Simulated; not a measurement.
Molecular dynamics, with input and output: C2H3ClOSi (part 1 of 2)

The run: molecular dynamics of C2H3ClOSi. Method and program: RKS BLYP/6-31G*.

The geometry comes from this level: PBE0-D4/def2-TZVP. Figures and captions count atoms from 1; the log counts them from 0 in places.

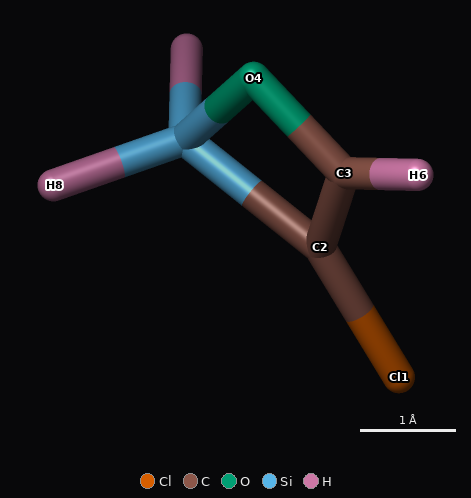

The starting structure (stick view, seen at a tilt; atoms are numbered from 1 in the order of the input).

Input file
```yaml
crystal:
  periodic: [false, false, false]
  atoms:
    - {symbol: Cl, position_ang: [-0.669561, 1.208132, 2.209337]}
    - {symbol: C, position_ang: [-0.162781, 0.404857, 0.803213]}
    - {symbol: C, position_ang: [1.002602, -0.207336, 0.538880]}
    - {symbol: O, position_ang: [0.970110, -0.726459, -0.743401]}
    - {symbol: Si, position_ang: [-0.616112, -0.110514, -0.905880]}
    - {symbol: H, position_ang: [1.907378, -0.355397, 1.120350]}
    - {symbol: H, position_ang: [-1.620184, -1.180306, -1.104722]}
    - {symbol: H, position_ang: [-0.719352, 0.909922, -1.973678]}
basis:
  gaussian: {orbitals: "6-31G*"}
hamiltonian: {xc: {name: BLYP}}
md: {timestep: 1 fs, n_steps: 50, ensemble: nve, temperature: 700, initial_velocities: maxwell_boltzmann, seed: 270}
```

Launched with:
```bash
dft run in.yaml --threads 2 --pin off --events-out ev --progress --plain --max-ram 4352MiB
```

Log
```
Functional definition: BLYP
  name "BLYP"
  cite "Becke, Phys. Rev. A 38, 3098 (1988) doi:10.1103/PhysRevA.38.3098"
  cite "Lee, Yang & Parr, Phys. Rev. B 37, 785 (1988) doi:10.1103/PhysRevB.37.785"
  parameter beta = 0.0042
  parameter a = 0.04918
  parameter b = 0.132
  parameter c = 0.2533
  parameter d = 0.349
  exchange = b88_x(beta = beta)
  correlation = lyp_c(a = a, b = b, c = c, d = d)
1022 factors; their error is unknown
mean field evaluation 1: about -24559.3760 eV, gradient 5.8e1 eV
mean field evaluation 2: about -24536.0353 eV, gradient 1.2e2 eV
mean field evaluation 4: about -24566.1004 eV, gradient 1.6e1 eV
mean field evaluation 8: about -24566.7200 eV, gradient 2.8e-1 eV
mean field evaluation 16: about -24566.6391 eV, gradient 4.3e-4 eV
mean field -24566.63908585 eV, -902.8073345389 hartree, gradient 3.1e-5 eV, S^2 0.000000; 0 other end points of the search recorded, 0 dependent functions left out
the calculation of the forces begins
reference -24566.63940134 eV, -902.8073461328 hartree; 27, 27 occupied and 62, 62 virtual orbitals, 1022 factors
md step     0: t =     0.00 fs  T =   700.0 K  F+E_penalty+E_count = -24566.63908585 eV  E_kin = 0.542892 eV  conserved = -24566.09619385 eV  (29 SCF iters)
these checks for a lower state are left out or cut short: starts, cluster_reference, orbital_swaps, neighbouring_geometries, increment
1022 factors; their error is unknown
mean field -24566.60470264 eV, -902.8060709794 hartree, gradient 2.2e-5 eV, S^2 0.000000; 0 other end points of the search recorded, 0 dependent functions left out
the calculation of the forces begins
reference -24566.60501767 eV, -902.8060825564 hartree; 27, 27 occupied and 62, 62 virtual orbitals, 1022 factors
md step     1: t =     1.00 fs  T =   656.5 K  F+E_penalty+E_count = -24566.60470264 eV  E_kin = 0.509175 eV  conserved = -24566.09552762 eV  (32 SCF iters)
[... from here on the SCF iterations and repeated set-up lines of each step are left out, up to the last step ...]
md step     2: t =     2.00 fs  T =   584.7 K  F+E_penalty+E_count = -24566.54749853 eV  E_kin = 0.453465 eV  conserved = -24566.09403308 eV  (32 SCF iters)
md step     3: t =     3.00 fs  T =   511.4 K  F+E_penalty+E_count = -24566.48969526 eV  E_kin = 0.396628 eV  conserved = -24566.09306759 eV  (32 SCF iters)
md step     4: t =     4.00 fs  T =   455.0 K  F+E_penalty+E_count = -24566.44613253 eV  E_kin = 0.352879 eV  conserved = -24566.09325358 eV  (32 SCF iters)
md step     5: t =     5.00 fs  T =   412.9 K  F+E_penalty+E_count = -24566.41438873 eV  E_kin = 0.320233 eV  conserved = -24566.09415603 eV  (32 SCF iters)
md step     6: t =     6.00 fs  T =   369.7 K  F+E_penalty+E_count = -24566.38137655 eV  E_kin = 0.286740 eV  conserved = -24566.09463624 eV  (32 SCF iters)
md step     7: t =     7.00 fs  T =   318.2 K  F+E_penalty+E_count = -24566.34064520 eV  E_kin = 0.246786 eV  conserved = -24566.09385948 eV  (32 SCF iters)
md step     8: t =     8.00 fs  T =   272.4 K  F+E_penalty+E_count = -24566.30389634 eV  E_kin = 0.211242 eV  conserved = -24566.09265470 eV  (32 SCF iters)
md step     9: t =     9.00 fs  T =   252.3 K  F+E_penalty+E_count = -24566.28835726 eV  E_kin = 0.195679 eV  conserved = -24566.09267812 eV  (32 SCF iters)
md step    10: t =    10.00 fs  T =   258.4 K  F+E_penalty+E_count = -24566.29403823 eV  E_kin = 0.200442 eV  conserved = -24566.09359626 eV  (32 SCF iters)
md step    11: t =    11.00 fs  T =   275.9 K  F+E_penalty+E_count = -24566.30787226 eV  E_kin = 0.213981 eV  conserved = -24566.09389117 eV  (32 SCF iters)
md step    12: t =    12.00 fs  T =   298.2 K  F+E_penalty+E_count = -24566.32471675 eV  E_kin = 0.231277 eV  conserved = -24566.09344002 eV  (32 SCF iters)
md step    13: t =    13.00 fs  T =   331.8 K  F+E_penalty+E_count = -24566.35042743 eV  E_kin = 0.257307 eV  conserved = -24566.09312039 eV  (32 SCF iters)
md step    14: t =    14.00 fs  T =   381.8 K  F+E_penalty+E_count = -24566.38954215 eV  E_kin = 0.296074 eV  conserved = -24566.09346833 eV  (32 SCF iters)
md step    15: t =    15.00 fs  T =   441.5 K  F+E_penalty+E_count = -24566.43675564 eV  E_kin = 0.342427 eV  conserved = -24566.09432903 eV  (32 SCF iters)
md step    16: t =    16.00 fs  T =   495.1 K  F+E_penalty+E_count = -24566.47901368 eV  E_kin = 0.383956 eV  conserved = -24566.09505792 eV  (32 SCF iters)
md step    17: t =    17.00 fs  T =   529.5 K  F+E_penalty+E_count = -24566.50558985 eV  E_kin = 0.410668 eV  conserved = -24566.09492212 eV  (32 SCF iters)
md step    18: t =    18.00 fs  T =   547.9 K  F+E_penalty+E_count = -24566.51890492 eV  E_kin = 0.424915 eV  conserved = -24566.09399037 eV  (30 SCF iters)
md step    19: t =    19.00 fs  T =   565.7 K  F+E_penalty+E_count = -24566.53238751 eV  E_kin = 0.438714 eV  conserved = -24566.09367319 eV  (32 SCF iters)
md step    20: t =    20.00 fs  T =   587.1 K  F+E_penalty+E_count = -24566.55013421 eV  E_kin = 0.455354 eV  conserved = -24566.09478021 eV  (32 SCF iters)
md step    21: t =    21.00 fs  T =   593.5 K  F+E_penalty+E_count = -24566.55619267 eV  E_kin = 0.460318 eV  conserved = -24566.09587492 eV  (31 SCF iters)
md step    22: t =    22.00 fs  T =   565.6 K  F+E_penalty+E_count = -24566.53429652 eV  E_kin = 0.438674 eV  conserved = -24566.09562205 eV  (31 SCF iters)
md step    23: t =    23.00 fs  T =   506.8 K  F+E_penalty+E_count = -24566.48750022 eV  E_kin = 0.393048 eV  conserved = -24566.09445173 eV  (31 SCF iters)
md step    24: t =    24.00 fs  T =   438.1 K  F+E_penalty+E_count = -24566.43319066 eV  E_kin = 0.339759 eV  conserved = -24566.09343200 eV  (32 SCF iters)
md step    25: t =    25.00 fs  T =   379.0 K  F+E_penalty+E_count = -24566.38709483 eV  E_kin = 0.293910 eV  conserved = -24566.09318488 eV  (32 SCF iters)
md step    26: t =    26.00 fs  T =   334.7 K  F+E_penalty+E_count = -24566.35320739 eV  E_kin = 0.259547 eV  conserved = -24566.09366067 eV  (32 SCF iters)
md step    27: t =    27.00 fs  T =   297.2 K  F+E_penalty+E_count = -24566.32464282 eV  E_kin = 0.230474 eV  conserved = -24566.09416883 eV  (32 SCF iters)
md step    28: t =    28.00 fs  T =   258.6 K  F+E_penalty+E_count = -24566.29446256 eV  E_kin = 0.200566 eV  conserved = -24566.09389643 eV  (32 SCF iters)
md step    29: t =    29.00 fs  T =   224.1 K  F+E_penalty+E_count = -24566.26702699 eV  E_kin = 0.173836 eV  conserved = -24566.09319086 eV  (32 SCF iters)
md step    30: t =    30.00 fs  T =   204.7 K  F+E_penalty+E_count = -24566.25216255 eV  E_kin = 0.158785 eV  conserved = -24566.09337790 eV  (32 SCF iters)
md step    31: t =    31.00 fs  T =   197.3 K  F+E_penalty+E_count = -24566.24726463 eV  E_kin = 0.153049 eV  conserved = -24566.09421563 eV  (32 SCF iters)
md step    32: t =    32.00 fs  T =   188.7 K  F+E_penalty+E_count = -24566.24060703 eV  E_kin = 0.146362 eV  conserved = -24566.09424462 eV  (32 SCF iters)
md step    33: t =    33.00 fs  T =   177.6 K  F+E_penalty+E_count = -24566.23119190 eV  E_kin = 0.137740 eV  conserved = -24566.09345158 eV  (32 SCF iters)
md step    34: t =    34.00 fs  T =   176.8 K  F+E_penalty+E_count = -24566.23004184 eV  E_kin = 0.137124 eV  conserved = -24566.09291741 eV  (32 SCF iters)
md step    35: t =    35.00 fs  T =   195.8 K  F+E_penalty+E_count = -24566.24505756 eV  E_kin = 0.151854 eV  conserved = -24566.09320326 eV  (32 SCF iters)
md step    36: t =    36.00 fs  T =   229.3 K  F+E_penalty+E_count = -24566.27188547 eV  E_kin = 0.177805 eV  conserved = -24566.09408035 eV  (32 SCF iters)
md step    37: t =    37.00 fs  T =   260.5 K  F+E_penalty+E_count = -24566.29694592 eV  E_kin = 0.202054 eV  conserved = -24566.09489231 eV  (30 SCF iters)
md step    38: t =    38.00 fs  T =   274.9 K  F+E_penalty+E_count = -24566.30801460 eV  E_kin = 0.213191 eV  conserved = -24566.09482380 eV  (33 SCF iters)
md step    39: t =    39.00 fs  T =   274.6 K  F+E_penalty+E_count = -24566.30664597 eV  E_kin = 0.212964 eV  conserved = -24566.09368216 eV  (33 SCF iters)
md step    40: t =    40.00 fs  T =   279.8 K  F+E_penalty+E_count = -24566.30976867 eV  E_kin = 0.217007 eV  conserved = -24566.09276132 eV  (33 SCF iters)
md step    41: t =    41.00 fs  T =   306.0 K  F+E_penalty+E_count = -24566.33058911 eV  E_kin = 0.237316 eV  conserved = -24566.09327273 eV  (33 SCF iters)
md step    42: t =    42.00 fs  T =   345.1 K  F+E_penalty+E_count = -24566.36196310 eV  E_kin = 0.267663 eV  conserved = -24566.09430006 eV  (33 SCF iters)
md step    43: t =    43.00 fs  T =   379.2 K  F+E_penalty+E_count = -24566.38867302 eV  E_kin = 0.294130 eV  conserved = -24566.09454273 eV  (33 SCF iters)
md step    44: t =    44.00 fs  T =   402.5 K  F+E_penalty+E_count = -24566.40624956 eV  E_kin = 0.312138 eV  conserved = -24566.09411116 eV  (32 SCF iters)
md step    45: t =    45.00 fs  T =   421.7 K  F+E_penalty+E_count = -24566.42073651 eV  E_kin = 0.327039 eV  conserved = -24566.09369741 eV  (32 SCF iters)
md step    46: t =    46.00 fs  T =   444.7 K  F+E_penalty+E_count = -24566.43852394 eV  E_kin = 0.344854 eV  conserved = -24566.09367037 eV  (32 SCF iters)
md step    47: t =    47.00 fs  T =   472.0 K  F+E_penalty+E_count = -24566.46010756 eV  E_kin = 0.366102 eV  conserved = -24566.09400523 eV  (32 SCF iters)
md step    48: t =    48.00 fs  T =   498.0 K  F+E_penalty+E_count = -24566.48051876 eV  E_kin = 0.386208 eV  conserved = -24566.09431100 eV  (32 SCF iters)
md step    49: t =    49.00 fs  T =   518.0 K  F+E_penalty+E_count = -24566.49580143 eV  E_kin = 0.401762 eV  conserved = -24566.09403921 eV  (32 SCF iters)
these checks for a lower state are left out or cut short: starts, cluster_reference, orbital_swaps, neighbouring_geometries, increment
1022 factors; their error is unknown
mean field -24566.51049199 eV, -902.8026088016 hartree, gradient 1.4e-5 eV, S^2 0.000000; 0 other end points of the search recorded, 0 dependent functions left out
the calculation of the forces begins
reference -24566.51080754 eV, -902.8026203979 hartree; 27, 27 occupied and 62, 62 virtual orbitals, 1022 factors
1022 factors; their error is unknown
mean field evaluation 416: about -24563.3858 eV, gradient 3.6e1 eV
mean field -24566.51049199 eV, -902.8026088016 hartree, gradient 1.8e-5 eV, S^2 0.000000; 1 other end points of the search recorded, 0 dependent functions left out
the calculation of the forces begins
reference -24566.51080754 eV, -902.8026203979 hartree; 27, 27 occupied and 62, 62 virtual orbitals, 1022 factors
md step    50: t =    50.00 fs  T =   537.6 K  F+E_penalty+E_count = -24566.51049199 eV  E_kin = 0.416971 eV  conserved = -24566.09352144 eV  (30 SCF iters)
```

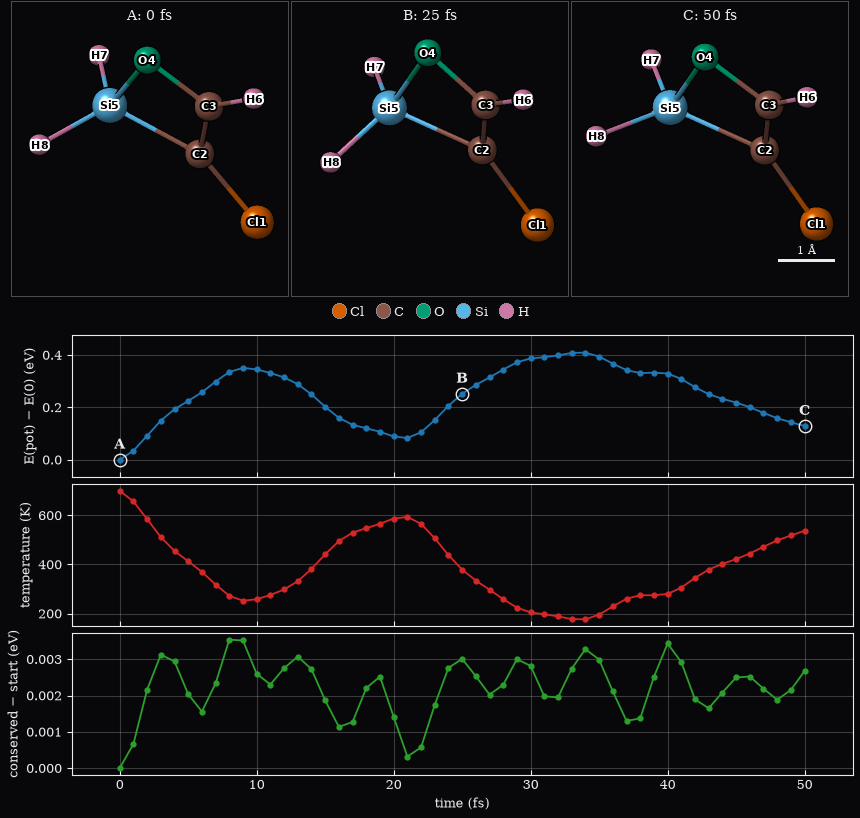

Frames of the molecular dynamics (ball-and-stick, seen at a tilt) above the curves, on which the letters mark them. The trajectory kept here has 51 frames over 50 fs. The temperature starts at 700 K, ranges from 177 to 700 K and averages 318 K over the second half. The potential energy ends 0.129 eV above its first value. The conserved quantity stays within 0.0035 eV. After an unweighted best fit of the last frame on the first, the root-mean-square displacement is 0.13 Å.

Cost: the run behind this (8 atoms in its input) took 89 s of wall time on 2 threads of Arm Neoverse V1. The host was shared, and the program was a development build.
